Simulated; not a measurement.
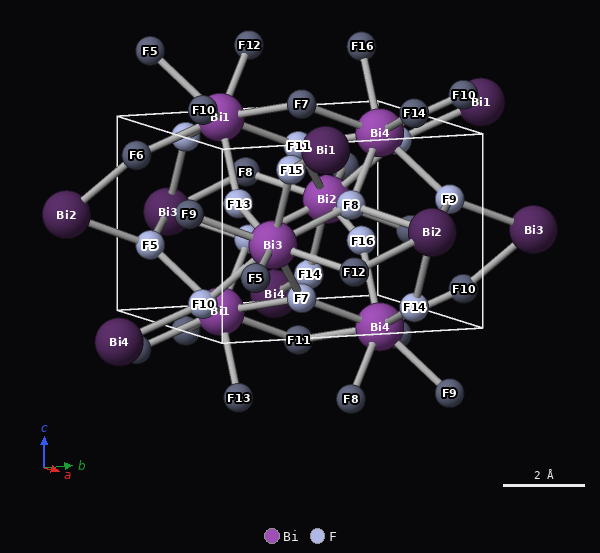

Figure 1. The structure (ball-and-stick view of the cell of the calculation, seen slightly off an axis; neighbours outside the cell are drawn fainter; atoms are numbered from 1 in the order of the input).

## BiF$_{3}$: field-gradient calculation (part 1 of 2)

System: BiF$_{3}$ (16 atoms in the cell).
Method: DFT, r2SCAN, plane-wave PAW, default files, scalar-relativistic, no spin polarisation.

It belongs to a series of runs on one base structure; here: functional r2SCAN at the relaxed positions. Figures and captions count atoms from 1; the log counts them from 0 in places.

Input file:
```yaml
crystal:
  lattice:
    - [6.5614, 0.0, 0.0]
    - [0.0, 7.0153, 0.0]
    - [0.0, 0.0, 4.8414]
  atoms:
    - { symbol: Bi, position: [0.3619018956, 0.25, 0.0357678139] }
    - { symbol: Bi, position: [0.1380981044, 0.75, 0.5357678139] }
    - { symbol: Bi, position: [0.8619018956, 0.25, 0.4642321861] }
    - { symbol: Bi, position: [0.6380981044, 0.75, 0.9642321861] }
    - { symbol: F, position: [0.1653061767, 0.0604732436, 0.3595822273] }
    - { symbol: F, position: [0.3346938233, 0.9395267564, 0.8595822273] }
    - { symbol: F, position: [0.6653061767, 0.4395267564, 0.1404177727] }
    - { symbol: F, position: [0.8346938233, 0.5604732436, 0.6404177727] }
    - { symbol: F, position: [0.8346938233, 0.9395267564, 0.6404177727] }
    - { symbol: F, position: [0.6653061767, 0.0604732436, 0.1404177727] }
    - { symbol: F, position: [0.3346938233, 0.5604732436, 0.8595822273] }
    - { symbol: F, position: [0.1653061767, 0.4395267564, 0.3595822273] }
    - { symbol: F, position: [0.5337950527, 0.25, 0.620285076] }
    - { symbol: F, position: [0.9662049473, 0.75, 0.120285076] }
    - { symbol: F, position: [0.0337950527, 0.25, 0.879714924] }
    - { symbol: F, position: [0.4662049473, 0.75, 0.379714924] }
kpoints:
  mp_grid: { grid: [4, 4, 6] }
scf:
  occupations: { method: fermi_dirac, width: 0.01 }
hamiltonian:
  xc: r2scan
  pseudopotentials: { kind: paw }
output:
  forces: true
  stress: true
  populations: true
  efg: { quadrupole_moments_barn: { Bi: -0.516 }, contact_densities: true }
  write_density: true
  write_potential: true
  elf: true
  volumetric_format: npy
```

Machine: 4 threads of Arm Neoverse N1, 54 GiB of memory available, shared host.

Launched with:
```bash
dft run input.yaml --threads 4 --pin off --max-ram 8192MiB --backend cpu --events-out ev --progress --plain --runs-dir out
```

The program's output:
```
Bi: output.efg is read without spin–orbit coupling, which moves field gradients at and beside such atoms by some per cent and up to a factor of two; PAW files take it under magnetization.noncollinear and magnetization.spin_orbit
Engine: dft, aarch64-unknown-linux-gnu
Pseudopotentials: kind: paw
Pseudopotential: Bi, paw, valence charge 15, recommended cutoff 500 eV (meta_gga), Bi.paw
Pseudopotential: F, paw, valence charge 7, recommended cutoff 500 eV (meta_gga), F.paw
Functional definition: r2SCAN
  parameter k0 = 0.174
  parameter k1 = 0.065
  parameter a1 = 4.9479
  exchange = r2scan_x(k0 = k0, k1 = k1, a1 = a1)
  correlation = r2scan_c
Crystal: 16 atoms, lattice volume = 222.851 Å³
Basis set: ecut = 500 eV, 5659 PW (Γ), exchange–correlation on 192×216×144 points (64 copies of the dense FFT grid, shifted against one another)
Bands: 88, of which v1, the nominal top of the filled ones, is band 72 counted from 1 (71 counted from 0)
Symmetry: 8 space group operations
Space group: Pnma (ITA 62), of the structure as read, at distance tolerance 6.1e-5 Å
k-points: 36 of 96
Non-local potential: Bi, projectors of the file, l = 0: 2, l = 1: 2, l = 2: 2, l = 3: 2
Non-local potential: F, projectors of the file, l = 0: 2, l = 1: 2, l = 2: 1
PAW form: soft (Blöchl's): semilocal exchange-correlation on the pseudo side does not see the compensation charge
PAW frozen core: Bi, regenerated for the run's functional (the file was generated under x = pbe(κ = 0.804, μ = 0.2195149727645171), c = pbe(β = 0.06672455060314922))
PAW frozen core: F, regenerated for the run's functional (the file was generated under x = pbe(κ = 0.804, μ = 0.2195149727645171), c = pbe(β = 0.06672455060314922))
PAW one-centre angular grid: Bi, 590 points (default); XC on 160 Gauss nodes
PAW one-centre angular grid: F, 302 points (default); XC on 160 Gauss nodes
Initial density: superposition of atomic densities (neutral atoms: chi_scale 0, normalization atom), corrected by the library's trained network
Initial wavefunctions: pseudopotential atomic-orbital guess
Functional: x = r2scan, c = r2scan; τ floored in thin density (d = 2e-4 eV/Å³)
SCF iter   1: F=—  HF=-59368.098139 eV  |F-HF|=—  |Δ(HF+E_count)|=         —  Δρ=1.03e-2  dr2=2.23e-1  dr2_τ=3.91e-1  ethr=1.77e-3  ⟨swp⟩=6.0  Hψ=12127  notcnv=0  defer=20
preconditioner: auto → Resta (q_TF=auto, 2.537 Å⁻¹)  ε∞=3.2  [insulator: Δε(μ)=5.399 eV  Ē_g=20.250 eV  σ=0.010 eV  W_gap=1.00  n_scr=62 (ndim 8)  ℏωp=29.8 eV  f_vac=0.070  D(μ)=0.00/eV (n_scr^D=0)  ε∞_Penn≈3.2]
SCF iter   2: F=—  HF=-59368.276299 eV  |F-HF|=—  |Δ(HF+E_count)|=   1.78e-1  Δρ=4.70e-3  dr2=2.36e-2  dr2_τ=5.07e-3  ethr=1.55e-4  ⟨swp⟩=2.2  Hψ=5431  notcnv=0  defer=354
SCF iter   3: F=—  HF=-59368.276263 eV  |F-HF|=—  |Δ(HF+E_count)|=   3.62e-5  Δρ=1.93e-3  dr2=5.81e-3  dr2_τ=5.88e-4  ethr=1.64e-5  ⟨swp⟩=2.0  Hψ=3036  notcnv=0  defer=354
SCF iter   4: F=—  HF=-59368.275614 eV  |F-HF|=—  |Δ(HF+E_count)|=   6.49e-4  Δρ=3.13e-4  dr2=1.29e-4  dr2_τ=1.75e-5  ethr=4.03e-6  ⟨swp⟩=2.0  Hψ=4476  notcnv=0  defer=354
SCF iter   5: F=—  HF=-59368.275645 eV  |F-HF|=—  |Δ(HF+E_count)|=   3.13e-5  Δρ=9.25e-5  dr2=1.60e-5  dr2_τ=9.43e-7  ethr=8.94e-8  ⟨swp⟩=2.0  Hψ=4704  notcnv=0  defer=354
SCF iter   6: F=—  HF=-59368.275968 eV  |F-HF|=—  |Δ(HF+E_count)|=   3.24e-4  Δρ=3.76e-5  dr2=2.08e-6  dr2_τ=1.82e-7  ethr=1.11e-8  ⟨swp⟩=2.0  Hψ=4310  notcnv=0  defer=354
SCF iter   7: F=—  HF=-59368.275968 eV  |F-HF|=—  |Δ(HF+E_count)|=   3.82e-7  Δρ=1.03e-5  dr2=1.59e-7  dr2_τ=2.07e-8  ethr=1.45e-9  ⟨swp⟩=2.6  Hψ=4896  notcnv=0  defer=354
SCF iter   8: F=-59368.275968 eV  HF=-59368.275968 eV  |F-HF|=1.21e-9  |Δ(HF+E_count)|=   4.45e-8  Δρ=2.12e-6  dr2=9.87e-9  dr2_τ=8.83e-10  ethr=6.94e-11  ⟨swp⟩=16.1  Hψ=26118  notcnv=0
SCF 1 converged in 8 iterations: F = -59368.275968 eV  dr2 = 9.87e-9
  greatest PAW one-centre occupation: 0.991 electrons in one spin orbital (limit 2), on the Bi atom at site 2 (counted from 0), in its partial waves of l = 2
```

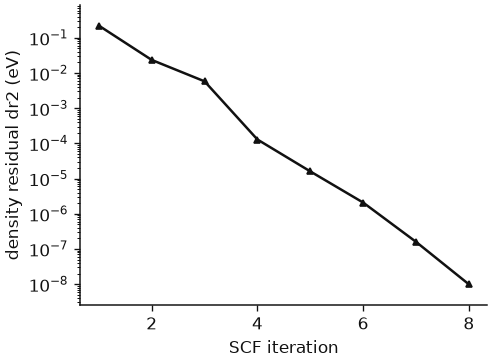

Figure 2. Convergence of the self-consistent field: density residual dr2 against the SCF iteration. The residual falls at every step.

```
SCF converged after 8 iterations
Free energy (F): -59368.275968 eV
Harris-Foulkes:  -59368.275968 eV  (|F-HF|=1.21e-9)
Internal energy: -59368.275968 eV  (E = F + TS)
E sigma→0 (E₀):  -59368.275968 eV
Fermi energy:    8.291454 eV
--- Per-component energies (eV) ---
  E_band       = -844.451071
  E_kinetic    = 3693.082166
  E_local      = -12089.383843  (includes V_loc(G=0)·N_el)
  E_nonlocal   = 3140.942252
  E_hartree    = 4152.671684
  E_xc         = -1522.868903
  E_vxc        = -2027.222791  (∫ρ·V_xc dr)
  E_paw        = -45185.311910  (= ΣΔE_a)
  E_vpaw       = -2010.521338  (= ΣTr[D̂ρ^β])
  E_aug_tail   = 0.011130  (compensation charges beyond the density's cutoff)
  E_vtau       = 143.290224  (kinetic-family band-sum trace: ∫τ·v_τ [+ j·A + Jᵃ·Aᵃ] dr)
  E_ewald      = -11560.544033
  E_core_change = 3.125490  (= ΣΔE_core)
  E_smearing   = -0.000000  (= −TS)
  E_closure    = 0.000000  (closes the sum)
  Σ components = -59368.275968   (vs F -59368.275968, Δ=0.00e0)
--- Forces (eV/Å), atoms counted from 1 ---
  atom   1  Bi    -0.05581958    -0.00000000    -0.08033394
  atom   2  Bi     0.05581958    -0.00000000    -0.08033394
  atom   3  Bi    -0.05581958     0.00000000     0.08033394
  atom   4  Bi     0.05581958     0.00000000     0.08033394
  atom   5  F     -0.02583741    -0.04244919     0.01894269
  atom   6  F      0.02583741     0.04244919     0.01894269
  atom   7  F     -0.02583741     0.04244919    -0.01894269
  atom   8  F      0.02583741    -0.04244919    -0.01894269
  atom   9  F      0.02583741     0.04244919    -0.01894269
  atom  10  F     -0.02583741    -0.04244919    -0.01894269
  atom  11  F      0.02583741    -0.04244919     0.01894269
  atom  12  F     -0.02583741     0.04244919     0.01894269
  atom  13  F      0.07039431    -0.00000000     0.05871522
  atom  14  F     -0.07039431    -0.00000000     0.05871522
  atom  15  F      0.07039431     0.00000000    -0.05871522
  atom  16  F     -0.07039431     0.00000000    -0.05871522
  max |Σ_I F_I| component: 1.39e-17 eV/Å
--- Stress (GPa, compression-positive) ---
       -0.923407      -0.000000       0.000000
       -0.000000       0.463221       0.000000
        0.000000       0.000000      -1.030522
  P = ⅓ Tr σ = -0.4969 GPa (-4.969 kbar)
--- PAW observables at the nuclei: V_zz in 10²¹ V/m², potentials from the cell's mean, atoms counted from 1 ---
  atom   1  Bi V_zz =    +9.339763   η = 0.5557   by run symmetry: allowed   C_q = -116.5306 MHz
            electrostatic potential = -17827.255226 V   contact ρ = 17899597.038114 e/Å³
  atom   2  Bi V_zz =    +9.339763   η = 0.5557   by run symmetry: allowed   C_q = -116.5306 MHz
            electrostatic potential = -17827.255226 V   contact ρ = 17899597.038114 e/Å³
  atom   3  Bi V_zz =    +9.339763   η = 0.5557   by run symmetry: allowed   C_q = -116.5306 MHz
            electrostatic potential = -17827.255226 V   contact ρ = 17899597.038114 e/Å³
  atom   4  Bi V_zz =    +9.339763   η = 0.5557   by run symmetry: allowed   C_q = -116.5306 MHz
            electrostatic potential = -17827.255226 V   contact ρ = 17899597.038114 e/Å³
  atom   5  F  V_zz =    -6.707832   η = 0.6104   by run symmetry: allowed
            electrostatic potential = -741.365458 V   contact ρ = 3121.266149 e/Å³
  atom   6  F  V_zz =    -6.707832   η = 0.6104   by run symmetry: allowed
            electrostatic potential = -741.365458 V   contact ρ = 3121.266149 e/Å³
  atom   7  F  V_zz =    -6.707832   η = 0.6104   by run symmetry: allowed
            electrostatic potential = -741.365458 V   contact ρ = 3121.266149 e/Å³
  atom   8  F  V_zz =    -6.707832   η = 0.6104   by run symmetry: allowed
            electrostatic potential = -741.365458 V   contact ρ = 3121.266149 e/Å³
  atom   9  F  V_zz =    -6.707832   η = 0.6104   by run symmetry: allowed
            electrostatic potential = -741.365458 V   contact ρ = 3121.266149 e/Å³
  atom  10  F  V_zz =    -6.707832   η = 0.6104   by run symmetry: allowed
            electrostatic potential = -741.365458 V   contact ρ = 3121.266149 e/Å³
  atom  11  F  V_zz =    -6.707832   η = 0.6104   by run symmetry: allowed
            electrostatic potential = -741.365458 V   contact ρ = 3121.266149 e/Å³
  atom  12  F  V_zz =    -6.707832   η = 0.6104   by run symmetry: allowed
            electrostatic potential = -741.365458 V   contact ρ = 3121.266149 e/Å³
  atom  13  F  V_zz =    +9.043610   η = 0.6893   by run symmetry: allowed
            electrostatic potential = -741.399763 V   contact ρ = 3121.331708 e/Å³
  atom  14  F  V_zz =    +9.043610   η = 0.6893   by run symmetry: allowed
            electrostatic potential = -741.399763 V   contact ρ = 3121.331708 e/Å³
  atom  15  F  V_zz =    +9.043610   η = 0.6893   by run symmetry: allowed
            electrostatic potential = -741.399763 V   contact ρ = 3121.331708 e/Å³
  atom  16  F  V_zz =    +9.043610   η = 0.6893   by run symmetry: allowed
            electrostatic potential = -741.399763 V   contact ρ = 3121.331708 e/Å³
--- Band table (eV; the first three rows and the last of 36) ---
  k-point 0: bands = ["-17.4188", "-17.3495", "-17.2829", "-17.2007", "-17.0643", "-17.0286", "-17.0028", "-16.9834", "-16.9476", "-16.9223", "-16.8360", "-16.6101", "-16.1955", "-16.1769", "-16.1686", "-16.1657", "-16.1656", "-16.1615", "-16.1512", "-16.1296", "-16.1237", "-16.1232", "-16.1056", "-15.9673", "-15.9406", "-15.6247", "-15.5931", "-15.5328", "-15.5271", "-15.4822", "-15.2592", "-15.2519", "-3.8427", "-3.2559", "-3.2140", "-1.0932", "0.8765", "0.9872", "1.1483", "1.1565", "1.7687", "1.8860", "1.8978", "2.0136", "2.2601", "2.2942", "2.4871", "2.4872", "2.6880", "2.7682", "2.8665", "2.9078", "2.9656", "2.9719", "3.3446", "3.3573", "3.3705", "3.4020", "3.4779", "3.5083", "3.5960", "3.7396", "3.7457", "4.0558", "4.0689", "4.1849", "4.1912", "4.1935", "4.3222", "5.3675", "5.3893", "5.6228", "11.0865", "11.3482", "11.7088", "11.9876", "12.2412", "13.1014", "13.1830", "13.2452", "13.9780", "14.0325", "14.2496", "14.6790", "16.4816", "18.5910", "18.6987", "18.8153"]
  k-point 1: bands = ["-17.3807", "-17.3335", "-17.2748", "-17.1753", "-17.0620", "-17.0417", "-17.0313", "-16.9786", "-16.9764", "-16.9259", "-16.8543", "-16.6629", "-16.1911", "-16.1777", "-16.1654", "-16.1654", "-16.1653", "-16.1629", "-16.1308", "-16.1276", "-16.1200", "-16.1074", "-16.1026", "-15.9146", "-15.8924", "-15.6098", "-15.5906", "-15.5878", "-15.5430", "-15.4682", "-15.2897", "-15.2845", "-3.7430", "-3.3259", "-3.2515", "-1.4324", "1.0007", "1.0382", "1.0581", "1.2885", "1.6688", "1.8879", "2.0289", "2.0572", "2.2451", "2.3363", "2.3597", "2.5214", "2.6184", "2.8043", "2.9455", "3.0076", "3.0219", "3.1155", "3.3346", "3.4088", "3.4120", "3.4272", "3.4546", "3.5594", "3.5790", "3.7683", "3.8153", "3.9179", "4.0570", "4.1045", "4.2208", "4.2487", "4.3235", "5.2815", "5.3364", "5.5584", "11.0326", "11.4429", "11.6101", "11.9431", "12.4047", "12.9733", "13.1802", "13.3037", "13.5718", "14.1411", "14.1901", "14.5012", "17.0800", "18.8291", "18.8388", "19.2655"]
```

The run behind this (16 atoms in its input) took 63 s on 4 threads of Arm Neoverse N1. The machine was shared with other jobs. The program was a development build.
